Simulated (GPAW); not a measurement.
**Quasiparticle gap of Li3OBr (Pm-3m) in GPAW**

Wanted: ground state, empty states, screening and self-energy for Li3OBr (Pm-3m).

Main program and level: GPAW 26.7.0; LDA and many-body steps on it, plane waves.

## (1) The structure

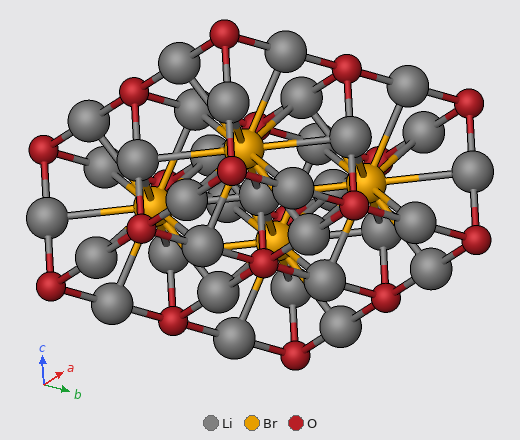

The starting structure, seen from a free direction (lithium grey, bromine orange, oxygen red). 2×2×1 cells are drawn. Some periodic images of atoms are drawn too.

The cell and positions are those that the Materials Project relaxed with its own functionals (PBE, PBE+U or r2SCAN), kept fixed.

## (2) Ground state

This step: GPAW 26.7.0; DFT, LDA, plane waves, PAW.

The ground-state density comes first.

Contents of run.py:

```python
import json
import numpy as np
from gpaw.mpi import world
from ase import Atoms
from gpaw import GPAW, PW, FermiDirac

atoms = Atoms(['Li', 'Li', 'Li', 'Br', 'O'],
    cell=[[3.9486430000, 0.0000000000, 0.0000000000],
      [0.0000000000, 3.9486430000, 0.0000000000],
      [0.0000000000, 0.0000000000, 3.9486430000]],
    scaled_positions=[[0.5000000000, 0.0000000000, 0.0000000000],
      [0.0000000000, 0.0000000000, 0.5000000000],
      [0.0000000000, 0.5000000000, 0.0000000000],
      [0.5000000000, 0.5000000000, 0.5000000000],
      [0.0000000000, 0.0000000000, 0.0000000000]],
    pbc=(True, True, True))
calc = GPAW(mode=PW(600),
    xc='LDA',
    kpts={'size': (6, 6, 6), 'gamma': True},
    occupations=FermiDirac(0.001),
    nbands=-8,
    convergence={'density': 1e-6, 'bands': -3},
    maxiter=100,
    txt='gs.txt')
atoms.calc = calc
res = {'energy': atoms.get_potential_energy()}
kpts = calc.get_ibz_k_points()
res['kpts'] = kpts
res['eigenvalues'] = [calc.get_eigenvalues(kpt=k) for k in range(len(kpts))]
res['n_electrons'] = calc.get_number_of_electrons()
calc.write('gs.gpw')

if world.rank == 0:
    with open('result.json', 'w') as f:
        json.dump(res, f, default=lambda x: x.tolist())
```

On the command line:

```
> mpirun -n 4 gpaw python run.py
```

Numbers of over 12 decimals in the logs are rounded to 6 here.

The program printed:

```text
__  _  _
 | _ |_)|_||  |
 |__||  | ||/\| - 26.7.0

Input parameters:
  mode=PW(ecut=600.0),
  convergence={'density': 1e-06, 'bands': -3},
  kpts=MonkhorstPack(size=(6, 6, 6), gamma=True),
  maxiter=100,
  nbands=-8,
  occupations=Occupations(name='fermi-dirac', width=0.001, fixmagmom=False),
  xc=XC(name='LDA')
  [... matrices ...]
Diagonalizing LCAO Hamiltonian
Converting LCAO to pw mode
   .---------.
  /|         |
 * |         |
 | |   Br    |
 | |         |
 Li.---------.
 |/i        /
 O----Li---*

Atoms  # Å, Bohr magnetons
|   | symbol |        x |        y |        z |    initial magnetic moments |
| 0 |     Li | 1.974322 | 0.000000 | 0.000000 | ( 0.0000,  0.0000,  0.0000) |
| 1 |     Li | 0.000000 | 0.000000 | 1.974322 | ( 0.0000,  0.0000,  0.0000) |
| 2 |     Li | 0.000000 | 1.974322 | 0.000000 | ( 0.0000,  0.0000,  0.0000) |
| 3 |     Br | 1.974322 | 1.974322 | 1.974322 | ( 0.0000,  0.0000,  0.0000) |
| 4 |      O | 0.000000 | 0.000000 | 0.000000 | ( 0.0000,  0.0000,  0.0000) |

Unit cell  # Å
| periodic |        x |        y |        z |  lengths |    angles |
|      yes | 3.948643 | 0.000000 | 0.000000 | 3.948643 | 90.000000 |
|      yes | 0.000000 | 3.948643 | 0.000000 | 3.948643 | 90.000000 |
|      yes | 0.000000 | 0.000000 | 3.948643 | 3.948643 | 90.000000 |

Number of symmetries: 48
Symmetry operations  # r_c * U_cc + t_c -> r_c
|    | kind |            matrix            |
|  0 |  E   |  1, 0, 0,  0, 1, 0,  0, 0, 1 |
|  1 |  σ   |  1, 0, 0,  0, 1, 0,  0, 0,-1 |
|  2 |  σ   |  1, 0, 0,  0, 0, 1,  0, 1, 0 |
|  3 |  C4  |  1, 0, 0,  0, 0, 1,  0,-1, 0 |
|  4 |  C4  |  1, 0, 0,  0, 0,-1,  0, 1, 0 |
|  5 |  σ   |  1, 0, 0,  0, 0,-1,  0,-1, 0 |
|  6 |  σ   |  1, 0, 0,  0,-1, 0,  0, 0, 1 |
|  7 |  C2  |  1, 0, 0,  0,-1, 0,  0, 0,-1 |
|  8 |  σ   |  0, 1, 0,  1, 0, 0,  0, 0, 1 |
|  9 |  C2  |  0, 1, 0,  1, 0, 0,  0, 0,-1 |
| 10 |  C3  |  0, 1, 0,  0, 0, 1,  1, 0, 0 |
| 11 |  S6  |  0, 1, 0,  0, 0, 1, -1, 0, 0 |
| 12 |  S6  |  0, 1, 0,  0, 0,-1,  1, 0, 0 |
| 13 |  C3  |  0, 1, 0,  0, 0,-1, -1, 0, 0 |
| 14 |  C4  |  0, 1, 0, -1, 0, 0,  0, 0, 1 |
| 15 |  S4  |  0, 1, 0, -1, 0, 0,  0, 0,-1 |
| 16 |  C3  |  0, 0, 1,  1, 0, 0,  0, 1, 0 |
| 17 |  S6  |  0, 0, 1,  1, 0, 0,  0,-1, 0 |
| 18 |  σ   |  0, 0, 1,  0, 1, 0,  1, 0, 0 |
| 19 |  C4  |  0, 0, 1,  0, 1, 0, -1, 0, 0 |
| 20 |  C2  |  0, 0, 1,  0,-1, 0,  1, 0, 0 |
| 21 |  S4  |  0, 0, 1,  0,-1, 0, -1, 0, 0 |
| 22 |  S6  |  0, 0, 1, -1, 0, 0,  0, 1, 0 |
| 23 |  C3  |  0, 0, 1, -1, 0, 0,  0,-1, 0 |
| 24 |  S6  |  0, 0,-1,  1, 0, 0,  0, 1, 0 |
| 25 |  C3  |  0, 0,-1,  1, 0, 0,  0,-1, 0 |
| 26 |  C4  |  0, 0,-1,  0, 1, 0,  1, 0, 0 |
| 27 |  σ   |  0, 0,-1,  0, 1, 0, -1, 0, 0 |
| 28 |  S4  |  0, 0,-1,  0,-1, 0,  1, 0, 0 |
| 29 |  C2  |  0, 0,-1,  0,-1, 0, -1, 0, 0 |
| 30 |  C3  |  0, 0,-1, -1, 0, 0,  0, 1, 0 |
| 31 |  S6  |  0, 0,-1, -1, 0, 0,  0,-1, 0 |
| 32 |  C4  |  0,-1, 0,  1, 0, 0,  0, 0, 1 |
| 33 |  S4  |  0,-1, 0,  1, 0, 0,  0, 0,-1 |
| 34 |  S6  |  0,-1, 0,  0, 0, 1,  1, 0, 0 |
| 35 |  C3  |  0,-1, 0,  0, 0, 1, -1, 0, 0 |
| 36 |  C3  |  0,-1, 0,  0, 0,-1,  1, 0, 0 |
| 37 |  S6  |  0,-1, 0,  0, 0,-1, -1, 0, 0 |
| 38 |  σ   |  0,-1, 0, -1, 0, 0,  0, 0, 1 |
| 39 |  C2  |  0,-1, 0, -1, 0, 0,  0, 0,-1 |
| 40 |  σ   | -1, 0, 0,  0, 1, 0,  0, 0, 1 |
| 41 |  C2  | -1, 0, 0,  0, 1, 0,  0, 0,-1 |
| 42 |  C2  | -1, 0, 0,  0, 0, 1,  0, 1, 0 |
| 43 |  S4  | -1, 0, 0,  0, 0, 1,  0,-1, 0 |
| 44 |  S4  | -1, 0, 0,  0, 0,-1,  0, 1, 0 |
| 45 |  C2  | -1, 0, 0,  0, 0,-1,  0,-1, 0 |
| 46 |  C2  | -1, 0, 0,  0,-1, 0,  0, 0, 1 |
| 47 |  i   | -1, 0, 0,  0,-1, 0,  0, 0,-1 |

BZ-sampling:
  Number of BZ points: 216
  Number of IBZ points: 20

  Monkhorst-Pack size: [6, 6, 6]
  Monkhorst-Pack shift: [0.083333, 0.083333, 0.083333]

K-points  # in reciprocal-cell coordinates
|     |                                coordinates |     weight |
|   0 | (  0.00000000,   0.00000000,   0.00000000) | 0.00462963 |
|   1 | (  0.16666667,   0.00000000,   0.00000000) | 0.02777778 |
|   2 | (  0.16666667,   0.16666667,   0.00000000) | 0.05555556 |
|   3 | (  0.16666667,   0.16666667,   0.16666667) | 0.03703704 |
|   4 | (  0.33333333,   0.00000000,   0.00000000) | 0.02777778 |
|   5 | (  0.33333333,   0.16666667,   0.00000000) | 0.11111111 |
|   6 | (  0.33333333,   0.16666667,   0.16666667) | 0.11111111 |
|   7 | (  0.33333333,   0.33333333,   0.00000000) | 0.05555556 |
|   8 | (  0.33333333,   0.33333333,   0.16666667) | 0.11111111 |
|   9 | (  0.33333333,   0.33333333,   0.33333333) | 0.03703704 |
| ... |                                            |            |
|  19 | (  0.50000000,   0.50000000,   0.50000000) | 0.00462963 |

Plane wave coefficients: 2103
Cutoff: 600.0 eV

Spin-components: 1 (collinear spins)
Bands:           16
Projectors:      19
Spin-degeneracy: 2
Datatype:        complex128

  Storage: CPU
  Wave functions: 10_767_360 bytes (2_691_840 per core)
  Projectors: 18_169_920 bytes (4_542_480 per core)
  [... matrices ...]
Parallelization:
  kpt:    4
  domain: 1
  band:   1

Density:
  Valence electrons: 16.0
  Components: 1
  Grid points: [24 24 24]
  Charge: 0.0  # |e|

Potential:
  Grid points: [24 24 24]

species:
  Li:
    name:    Lithium
    Z:       3.0
    valence: 1
    core:    2
    charge:  0.0  # [|e|]
    compensation charges:
      type: gauss
      rc: 0.33  # [Å]
      lmax: 2
    cutoffs:
      filter: 1.91  # [Å]
      core: 2.55  # [Å]
    projectors
    | kind |    occ | energy [eV] | rcut [Å] |
    |   2s |  1.000 |      -2.874 |    1.058 |
    |   2p |  0.000 |      -1.126 |    1.058 |
    |    s |        |      24.338 |    1.058 |

    Using partial waves for Li as LCAO basis

  Br:
    name:    Bromine
    Z:       35.0
    valence: 7
    core:    28
    charge:  0.0  # [|e|]
    compensation charges:
      type: gauss
      rc: 0.35  # [Å]
      lmax: 2
    cutoffs:
      filter: 1.98  # [Å]
      core: 2.38  # [Å]
    projectors
    | kind |    occ | energy [eV] | rcut [Å] |
    |   4s |  2.000 |     -20.306 |    1.111 |
    |   4p |  5.000 |      -8.003 |    1.111 |
    |    s |        |       6.906 |    1.111 |
    |    p |        |      19.208 |    1.111 |
    |    d |        |       0.000 |    1.111 |

    Using partial waves for Br as LCAO basis

  O:
    name:    Oxygen
    Z:       8.0
    valence: 6
    core:    2
    charge:  0.0  # [|e|]
    compensation charges:
      type: gauss
      rc: 0.21  # [Å]
      lmax: 2
    cutoffs:
      filter: 1.17  # [Å]
      core: 0.83  # [Å]
    projectors
    | kind |    occ | energy [eV] | rcut [Å] |
    |   2s |  2.000 |     -23.752 |    0.688 |
    |   2p |  4.000 |      -9.195 |    0.598 |
    |    s |        |       3.459 |    0.688 |
    |    p |        |      18.016 |    0.598 |
    |    d |        |       0.000 |    0.619 |

    Using partial waves for O as LCAO basis

Reference energy: -73439.278844  # eV

eigensolver:
  PPCG
  Converge bands: -3
  niter=2

density mixing:
  MSR1-Mixer
  Pratt-step length: 0.05
  Maximum mixing coefficient: 0.75
  Old densities: 10
  SVD Regularization: 0.005
  Good broyden scale: 1.0
  Trust region scale: 1.0
  Backstep threshold: 4.0
  History deletion threshold: 6.0
  Fourier metric: weight=20.0, sigma=0.015

occupation numbers:
  Fermi-Dirac:
    width: 0.0010  # eV

poisson solver:
  ecut: 4800.0  # eV

xc functional:
  name: None

Initialization done in: 1.102 s

convergence criteria:
- Maximum integral of absolute [dens]ity change: 1e-06 electrons / valence electron
- Maximum [total energy] change in last 3 cyles: 0.0005 eV / valence electron
- Maximum integral of absolute [eigenst]ate change: 4e-08 eV^2 / valence electron
maximum number of iterations: 100

SCF iterations
|iter     |     time |      energy | eigst |  dens |
|iter:   1|  |  -25.947821 | +0.67 |       |
|iter:   2|  |  -25.131999 | -1.13 | -0.86 |
|iter:   3|  |  -23.013452 | -0.75 | -0.90 |
|iter:   4|  |  -22.926943 | -2.18 | -1.26 |
|iter:   5|  |  -22.893608 | -2.59 | -1.51 |
|iter:   6|  |  -22.893024 | -4.02 | -2.25 |
|iter:   7|  |  -22.893061c| -4.59 | -2.67 |
|iter:   8|  |  -22.893018c| -5.43 | -3.19 |
|iter:   9|  |  -22.893018c| -7.78c| -4.53 |
|iter:  10|  |  -22.893018c| -8.51c| -5.06 |
|iter:  11|  |  -22.893018c| -9.74c| -5.93 |
|iter:  12|  |  -22.893018c|-10.46c| -6.96c|

Converged in 12 steps
SCF loop duration: 2.595 s (0.216 s/step)
Energy contributions relative to reference atoms: (reference = -73439.278844)
  [... matrices ...]
Energy contributions:
  Kinetic:          25.958748
  Coulomb:         -24.460339
  Zero:              0.124828
  External:          0.000000
  Xc:              -24.516255
  Entropy:          -0.000000
  Spinorbit:         0.000000
  ----------------------------
  Free energy:     -22.893018
  Extrapolated:    -22.893018

dipole moment: (-15.606424, -15.606424, -15.606424)  # |e|*Ang

Fermi level: 4.294
Eigenvalues  # (at kpt = [0.000, 0.000, 0.000])
| band index |      eig [eV] | occ [0-2] |
|          0 |       -13.010 |     2.000 |
|          1 |       -12.026 |     2.000 |
|          2 |        -0.874 |     2.000 |
|          3 |        -0.874 |     2.000 |
|          4 |        -0.874 |     2.000 |
|          5 |         1.675 |     2.000 |
|          6 |         1.675 |     2.000 |
|          7 |         1.675 |     2.000 |
|          8 |         6.562 |     0.000 |
|          9 |        13.540 |     0.000 |
|         10 |        13.540 |     0.000 |
|         11 |        13.540 |     0.000 |
|         12 |        13.916 |     0.000 |
|         13 |        13.916 |     0.000 |
|         14 |        13.916 |     0.000 |
|         15 |        22.771 |     0.000 |

Gap: 4.232 eV
Transition (v -> c):
  (s=0, k=16, n=7, [0.50, 0.50, 0.00]) -> (s=0, k=16, n=8, [0.50, 0.50, 0.00])
No difference between direct/indirect transitions
# Writing to gs.gpw (mode='')
  [... matrices ...]
```

Elapsed: 5.3 s, on 4 MPI ranks of Arm Neoverse V2, shared host; peak memory 0.67 GiB.

Numbers from this step:

```yaml
total_energy: -22.89 eV
gap: 4.232 eV
k_of_the_valence_top: 0.5, 0.5, 0
k_of_the_conduction_bottom: 0.5, 0.5, 0
least_direct_gap: 4.232 eV
```

The gap is direct, at (0.500, 0.500, 0.000).

## (3) Empty states on the mesh, 4×4×4 mesh, 405 bands

The sums over transitions need many empty states on a uniform mesh; this step solves for them.

Contents of run.py:

```python
import json
import numpy as np
from gpaw.mpi import world
from gpaw import GPAW

calc = GPAW('gs.gpw').fixed_density(kpts={'size': (4, 4, 4), 'gamma': True},
    parallel={'domain': 1, 'band': 1},
    txt='nscf.txt')
calc.diagonalize_full_hamiltonian(nbands=405)
calc.write('full.gpw', mode='all')
res = {}
kpts = calc.get_ibz_k_points()
res['kpts'] = kpts
res['eigenvalues'] = [calc.get_eigenvalues(kpt=k) for k in range(len(kpts))]
res['n_electrons'] = calc.get_number_of_electrons()

if world.rank == 0:
    with open('result.json', 'w') as f:
        json.dump(res, f, default=lambda x: x.tolist())
```

On the command line:

```
> mpirun -n 4 gpaw python run.py
```

The program printed:

```text
Diagonalizing LCAO Hamiltonian
Converting LCAO to pw mode
convergence criteria:
- Maximum integral of absolute [eigenst]ate change: 4e-08 eV^2 / valence electron
maximum number of iterations: 100

SCF iterations
|iter     |     time |      energy | eigst |  dens |
|iter:   1|  |             | +0.83 |       |
|iter:   2|  |             | -1.34 |       |
|iter:   3|  |             | -2.97 |       |
|iter:   4|  |             | -4.04 |       |
|iter:   5|  |             | -5.94 |       |
|iter:   6|  |             | -7.41c|       |
SCF steps: 6
  __  _  _
 | _ |_)|_||  |
 |__||  | ||/\| - 26.7.0

Input parameters:
  mode=PW(ecut=600.0),
  convergence={'density': 1e-06, 'bands': -3},
  gpts=array([24, 24, 24]),
  kpts=MonkhorstPack(size=(4, 4, 4), gamma=True),
  maxiter=100,
  nbands=16,
  occupations=Occupations(name='fermi-dirac', width=0.001, fixmagmom=False),
  parallel={'domain': 1, 'band': 1},
  xc=XC(name='LDA')
Matrix size: 2103x2103
# Writing to full.gpw (mode='all')
  [... matrices ...]

timing:  # [seconds]
  Total: 25.600  # ━━━━━━━━━━━━━━━━━━━━━━━━━━━━━━━━━━━━━━━━━━━━━━━━━━━━━━━━━━
```

Run time: 29 s. Hardware: 4 MPI ranks; peak memory 2 GiB.

Numbers from this step:

```yaml
gap: 4.232 eV
k_of_the_valence_top: 0.5, 0.5, 0
k_of_the_conduction_bottom: 0.5, 0.5, 0
least_direct_gap: 4.232 eV
k_points_computed: 10
lowest_point_of_the_top_converged_band_above_the_valence_top: 190.5615 eV
```

On this mesh the gap is 4.232 eV.

(Part 1 of 2 ends here.)

[Paths, hosts, dates, memory and timing lines, banners, echoed tables and standing remarks are left out of the program output.]

[Logs are printed without paths, hosts, clocks, repeated set-up lines and the standing remarks that a program may print on its own settings, such as how far it seeks lower states.]

[Runs of the session that timed out or met a known fault of the program may be left out.]

[Hosts, paths, dates, database ids (printed as entryN), source tags and the programs' standing remarks are cut or masked in the printed files.]
